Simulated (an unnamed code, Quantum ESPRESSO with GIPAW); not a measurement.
## Li2S: from the crystal structure to its NMR spectrum

Wanted: NMR shieldings for each site of Li2S.

Program: Quantum ESPRESSO with GIPAW 8.0dev (patched build). Level of theory: DFT, PBE, plane-wave PAW (pslibrary 1.0.0 recipes), scalar-relativistic, GIPAW; a patched development version of the program. Results are calculated unless marked as measured.

### 1. The structure

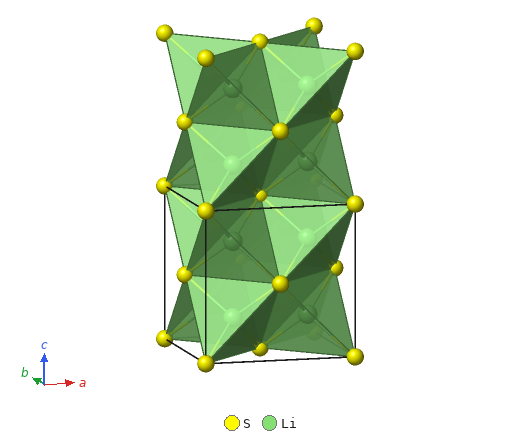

The cell as given, slightly off an axis (sulfur yellow, lithium green). 1×1×2 cells are drawn. This picture shows the conventional cell, with its axes. Some periodic images of atoms are drawn too.

The cell is an entry of the Crystallography Open Database; it need not be the form that is stable at ambient conditions.

A relaxation of the atoms beforehand (unnamed code) moved none by more than 0.003 Å.

### 2. The SCF step

The shielding is a linear response of the occupied states, which this run provides. It is converged far beyond what an energy needs, since the response uses the wavefunctions themselves. No empty states are asked for: the response is solved without them. The mesh has a spacing of 0.32 Å⁻¹ at most. The PAW files were made with ld1.x from the pslibrary 1.0.0 recipes, with GIPAW reconstruction switched on.

scf.in reads:

```
&control
  calculation = 'scf'
  prefix = 'x'
  outdir = './tmp/'
  pseudo_dir = './'
/
&system
  ibrav = 0
  nat = 3
  ntyp = 2
  ecutwfc = 55
  ecutrho = 330
  nbnd = 6
/
&electrons
  conv_thr = 1.0d-10
  mixing_beta = 0.7
  electron_maxstep = 100
/
ATOMIC_SPECIES
  S 32.060 S.pbe-n-kjpaw_psl.1.0.0-gipaw.UPF
  Li 6.940 Li.pbe-sl-kjpaw_psl.1.0.0-gipaw.UPF
CELL_PARAMETERS angstrom
  0.00000000 2.84450000 2.84450000
  2.84450000 0.00000000 2.84450000
  2.84450000 2.84450000 0.00000000
ATOMIC_POSITIONS crystal
  S 0.00000000 0.00000000 0.00000000
  Li 0.75000000 0.75000000 0.75000000
  Li 0.25000000 0.25000000 0.25000000
K_POINTS automatic
  6 6 6 0 0 0
```

Run with:

```sh
$ mpirun -np 2 pw.x -nk 2 -in scf.in > scf.out
```

Output:

```text
using ibrav=0 with symmetry is DISCOURAGED, use correct ibrav instead

     bravais-lattice index     =            0
     lattice parameter (alat)  =       7.6019  a.u.
     unit-cell volume          =     310.6307 (a.u.)^3
     number of atoms/cell      =            3
     number of atomic types    =            2
     number of electrons       =        12.00
     number of Kohn-Sham states=            6
     kinetic-energy cutoff     =      55.0000  Ry
     charge density cutoff     =     330.0000  Ry
     scf convergence threshold =      1.0E-10
     mixing beta               =       0.7000
     number of iterations used =            8  plain     mixing
     Exchange-correlation= SLA-PW-PBX-PBC
                           (   1   4   3   4   0   0   0)
[...]
S                 6.00    32.06000     S ( 1.00)
     Li                3.00     6.94000     Li( 1.00)

     48 Sym. Ops., with inversion, found
[...]
number of k points=    16
[...]
Dense  grid:    31283 G-vectors     FFT dimensions: (  45,  45,  45)

     Smooth grid:    17153 G-vectors     FFT dimensions: (  36,  36,  36)

     Initial potential from superposition of free atoms

     starting charge      11.9908, renormalised to      12.0000
     Starting wfcs are   14 randomized atomic wfcs

     Self-consistent Calculation

     iteration #  1     ecut=    55.00 Ry     beta= 0.70
     Davidson diagonalization with overlap
     ethr =  1.00E-02,  avg # of iterations =  1.3

     Threshold (ethr) on eigenvalues was too large:
     Diagonalizing with lowered threshold

     Davidson diagonalization with overlap
     ethr =  8.78E-04,  avg # of iterations =  2.1

     total energy              =     -96.63797739 Ry
     estimated scf accuracy    <       0.09585407 Ry

     iteration #  2     ecut=    55.00 Ry     beta= 0.70
     Davidson diagonalization with overlap
     ethr =  7.99E-04,  avg # of iterations =  4.0

     total energy              =     -96.67097504 Ry
     estimated scf accuracy    <       0.03060855 Ry

     iteration #  3     ecut=    55.00 Ry     beta= 0.70
[...]
total energy              =     -96.67695646 Ry
     estimated scf accuracy    <       0.00085246 Ry

[...]
total energy              =     -96.67790435 Ry
[...]
iteration # 10     ecut=    55.00 Ry     beta= 0.70
     Davidson diagonalization with overlap
     ethr =  7.94E-11,  avg # of iterations =  3.4

     total energy              =     -96.67790435 Ry
     estimated scf accuracy    <          2.1E-09 Ry

     iteration # 11     ecut=    55.00 Ry     beta= 0.70
     Davidson diagonalization with overlap
     ethr =  1.77E-11,  avg # of iterations =  3.6

     End of self-consistent calculation
     [one-electron energies left out]

!    total energy              =     -96.67790435 Ry
     total all-electron energy =      -828.779038 Ry
     estimated scf accuracy    <          5.4E-11 Ry

     The total energy is the sum of the following terms:
     one-electron contribution =     -18.54184879 Ry
     hartree contribution      =      10.55410780 Ry
     xc contribution           =     -12.50568228 Ry
     ewald contribution        =     -30.22487716 Ry
     one-center paw contrib.   =     -45.95960392 Ry

     convergence has been achieved in  11 iterations
[...]
JOB DONE.
```

Wall time 18 s (2 MPI ranks of Arm Neoverse N1, shared host); peak memory 0.27 GiB; 36 s of CPU time.

It converged in 11 cycles to an estimated accuracy of 5e-11 Ry, on 16 irreducible k-points.

### 3. GIPAW: job nmr

The job finds the current that a weak uniform field induces (applied as a long wave, q_gipaw) and the field that this current makes at each nucleus. On atoms with p or d valence electrons much of the paramagnetic part arises close to the nucleus, where the PAW partial waves rebuild the true states. pawproj makes the reconstruction use the PAW data sets' own projectors.

nmr.in reads:

```
&inputgipaw
  job = 'nmr'
  prefix = 'x'
  tmp_dir = './tmp/'
  restart_mode = 'from_scratch'
  verbosity = 'low'
  q_gipaw = 0.01
  spline_ps = .true.
  conv_threshold = 1.0d-14
  use_nmr_macroscopic_shape = .true.
  pawproj(1) = .true.
  pawproj(2) = .true.
/
```

Run with:

```sh
$ mpirun -np 2 gipaw.x -nk 2 -in nmr.in > nmr.out
```

Output:

```text
[banner, memory and clock lines left out]
[a note of our patched build left out]

     Parallelizing q-star over 1 images

     IMPORTANT: XC functional enforced from input :
     Exchange-correlation= PBE
                           (   1   4   3   4   0   0   0)
     Any further DFT definition will be discarded
     Please, verify this is what you really want
[...]
alpha_pv=     88.3008 eV

     spline_ps is .false., expect some extrapolation errors

     q-space interpolation up to    66.00 Rydberg

     GIPAW job: nmr
     NMR macroscopic correction: yes
             0.6667          0.0000          0.0000
             0.0000          0.6667          0.0000
             0.0000          0.0000          0.6667
[...]
Computing the magnetic susceptibility     isolve=0    ethr=  0.1000E-13
     Starting from scratch
     k-point #    1 of     8      pool #  1    cpu time:       2.5
[...]
End of magnetic susceptibility calculation

     f-sum rule (1st term):
           -10.2480          0.0000         -0.0000
             0.0000        -10.2480          0.0000
            -0.0000          0.0000        -10.2480

     f-sum rule (2nd term):
            -0.0590         -0.0000          0.0000
            -0.0000         -0.0590         -0.0000
             0.0000          0.0000         -0.0590

     f-sum rule (should be   -10.3010):
           -10.3070          0.0000         -0.0000
             0.0000        -10.3070          0.0000
            -0.0000          0.0000        -10.3070

[... susceptibilities left out ...]
     Contributions to the NMR chemical shifts: -------------------------------

     Macroscopic shape contribution in ppm:                    9.49
             9.4882          0.0000         -0.0000
             0.0000          9.4882          0.0000
            -0.0000          0.0000          9.4882

     Core contribution in ppm:

     Atom  1  S   pos: (  0.000000  0.000000  0.000000)  core sigma:         979.79
     Atom  2  Li  pos: (  1.060660  1.060660  1.060660)  core sigma:           0.00
     Atom  3  Li  pos: (  0.353553  0.353553  0.353553)  core sigma:           0.00

     Bare contribution in ppm:

     Atom  1  S   pos: (  0.000000  0.000000  0.000000)  bare sigma:          58.36
[...]
Atom  2  Li  pos: (  1.060660  1.060660  1.060660)  bare sigma:           9.80
[...]
Atom  3  Li  pos: (  0.353553  0.353553  0.353553)  bare sigma:           9.80
[...]
Diamagnetic contribution in ppm:

     Atom  1  S   pos: (  0.000000  0.000000  0.000000)  dia sigma:          -5.22
[...]
Atom  2  Li  pos: (  1.060660  1.060660  1.060660)  dia sigma:          70.22
[...]
Atom  3  Li  pos: (  0.353553  0.353553  0.353553)  dia sigma:          70.22
[...]
Paramagnetic contribution in ppm:

     Atom  1  S   pos: (  0.000000  0.000000  0.000000)  para sigma:        -352.56
[...]
Atom  2  Li  pos: (  1.060660  1.060660  1.060660)  para sigma:          -2.70
[...]
Atom  3  Li  pos: (  0.353553  0.353553  0.353553)  para sigma:          -2.70
[...]
Paramagnetic US occ-occ contribution in ppm:

     Atom  1  S   pos: (  0.000000  0.000000  0.000000)  para_oo sigma:          -0.57
[...]
Atom  2  Li  pos: (  1.060660  1.060660  1.060660)  para_oo sigma:          -0.01
[...]
Atom  3  Li  pos: (  0.353553  0.353553  0.353553)  para_oo sigma:          -0.01
[...]
Paramagnetic US L_R Q_R contribution in ppm:

     Atom  1  S   pos: (  0.000000  0.000000  0.000000)  para_lq sigma:         115.47
[...]
Atom  2  Li  pos: (  1.060660  1.060660  1.060660)  para_lq sigma:          -0.14
[...]
Atom  3  Li  pos: (  0.353553  0.353553  0.353553)  para_lq sigma:          -0.14
[...]
Total NMR chemical shifts in ppm: ---------------------------------------
     (adopting the Simpson convention for anisotropy and asymmetry)-----------

     Atom  1  S   pos: (  0.000000  0.000000  0.000000)  Total sigma:         804.77
           804.7663          0.0000         -0.0000
             0.0000        804.7663         -0.0000
            -0.0000         -0.0000        804.7663

     S       1    anisotropy:      0.00    eta:    0.0000
[...]
Atom  2  Li  pos: (  1.060660  1.060660  1.060660)  Total sigma:          86.66
            86.6604         -0.0000         -0.0000
            -0.0000         86.6604          0.0000
            -0.0000          0.0000         86.6604

     Li      2    anisotropy:     -0.00    eta:    0.0000
[...]
Atom  3  Li  pos: (  0.353553  0.353553  0.353553)  Total sigma:          86.66
[... its tensor is left out ...]
```

It took 94 s on 2 MPI ranks; peak memory 0.18 GiB; 3.1 min of CPU time.

The f-sum rule is met to 0.0060 of 10.3 (0.06 %). Converged shieldings require that this miss be small, but a small miss does not prove them.

From the symmetric part of each tensor, with principal values σ11 ≤ σ22 ≤ σ33: σ_iso is their mean, the span is σ33 − σ11 and the skew 3(σ_iso − σ22)/span. (gipaw.x prints an anisotropy in another convention.)

| site | atom no. | atoms in cell | σ_iso (ppm) | span (ppm) | skew |
| --- | --- | --- | --- | --- | --- |
| S | 1 | 1 | 795.3 | 0.0 | - |
| Li | 2 | 2 | 77.17 | 0.00 | - |

The printed totals hold a macroscopic shape term of 9.5 ppm, which is taken off the shieldings here and below (some reference lines add a sphere's term back, as they say). It is the term of a spherical sample, from the valence susceptibility, a rough estimate, since the susceptibility converges slowly and lacks part of the PAW terms. Differences within the crystal don't depend on it, but shieldings of different compounds can't be compared to better than a few ppm without it.

S and Li sit on cubic site symmetry, where the tensor must be isotropic.

The quadrupolar nuclei (7Li and 33S) sit on sites where the field gradient vanishes by symmetry, so they have no quadrupolar coupling.

### 4. From shieldings to shifts

A shielding is counted from the bare nucleus and a shift from a reference compound, with the opposite sign. Here the reference is a mean over several measured solids, with the slope held at one.

Shifts follow from reference lines fitted to measured solids with this functional and these files. 7Li: δ = (87.99 − σ), zero at aqueous Li+, fitted to 4 measured values, from Li2O, LiBr, LiCl and LiF, with a scatter of 1.2 ppm r.m.s. (this compound left out), with σ taken with the shape term of a sphere (9.5 ppm here). Kinds of site that fitted badly were split off after the misses were seen, so the scatter is that of the points kept.

Covalently bonded atoms count as neighbours within 1.18 times the sum of their radii. Otherwise a cation's neighbours lie within 1.2 times its shortest bond (1.3 for large cations, each anion's radius taken off where they differ), and an anion's are the cations that count it.

| site | atom no. | atoms in cell | surroundings | bonds (Å) | δ_iso (ppm) |
| --- | --- | --- | --- | --- | --- |
| S | 1 | 1 | bound to Li8 | 2.463 | - |
| Li | 2 | 2 | LiS4 | 2.463 | 1.33 |

Simulated spectrum, 7Li fast MAS, 11.7 T (193.6 MHz), lines broadened by 0.5 ppm; rigid lattice, with dipolar and J couplings and satellite transitions left out: a single narrow line at 1.33 ppm.

### 5. Cost against result

Each row names what was changed: another mesh tests the sampling of the zone; another functional shows how far the paramagnetic term hangs on the exchange-correlation form.

Changes of σ_iso (ppm) against the run above (PBE, cutoffs 55 and 330 Ry, mesh 6×6×6, 3.7 min). Times are CPU times of pw.x and gipaw.x together, on 2 MPI ranks of Arm Neoverse N1, shared host; on a shared host they are rough. A run is marked as doubtful where the f-sum miss passes 0.015 electrons, or that much for each three atoms in larger cells (with Tl, Pb, Hg, Bi or Sn a third of that, or a mesh spacing over 0.26 Å⁻¹), or where the susceptibility is unphysically large.

| run | CPU time | f-sum miss | S | Li |
| --- | --- | --- | --- | --- |
| mesh 3×3×3 (marked) | 81 s | 0.40 | -67.5 | -1.43 |
| PBEsol | 3.7 min | 0.0069 | -16.1 | -0.50 |
| Wu-Cohen | 3.5 min | 0.0069 | -18.3 | -0.10 |

The largest move is -67.5 ppm, on S, from mesh 3×3×3.

### 6. A bad input

For contrast, the same job on a spoilt input.

scf.in: that of step 2 with these lines changed.

```diff
@@ -26,3 +26,3 @@
   2.84450000 2.84450000 0.00000000
-ATOMIC_POSITIONS crystal
+ATOMIC_POSITIONS cristal
   S 0.00000000 0.00000000 0.00000000
```

Run with:

```sh
$ mpirun -np 2 pw.x -nk 2 -in scf.in > scf.out
```

Output:

```text
Error in routine read_cards:
     unknown option for ATOMIC_POSITION: ATOMIC_POSITIONS CRISTAL

     stopping ...
```

Run time: 0.81 s. Hardware: 2 MPI ranks; peak memory 0.09 GiB.

The program stopped with an error: Error in routine read_cards: unknown option for ATOMIC_POSITION: ATOMIC_POSITIONS CRISTAL. The fault: a misspelt option of a card. 

### 7. Outcome

- 7Li shift: 1.33 ppm
- 33S shielding without shape term: 795.3 ppm

7Li has one site (LiS4), with isotropic shift 1.33 ppm. A finer mesh and a higher cutoff were not carried through on these files. The largest change with the functional is 18.3 ppm in absolute shielding; part of that drops out once each functional has its own reference line. This build of gipaw.x prints that it is not audited and that its numbers are no references by themselves. It also reports spline_ps as false although the input sets it; why was not traced. 1 further run of this session failed or came with warnings and is not shown (1 ended with a warning from the program).

[Banner, clock, file and message-heading lines were taken out of the pw.x and gipaw.x logs.]

[Logs are printed without paths, hosts, clocks, repeated set-up lines and the standing remarks that a program may print on its own settings, such as how far it seeks lower states.]

[Hosts, paths, dates, database ids (printed as entryN), source tags and the programs' standing remarks are cut or masked in the printed files.]

[Where no reference line passes its bar on scatter, no shift is given, so a measured shift of this compound may stand uncompared.]
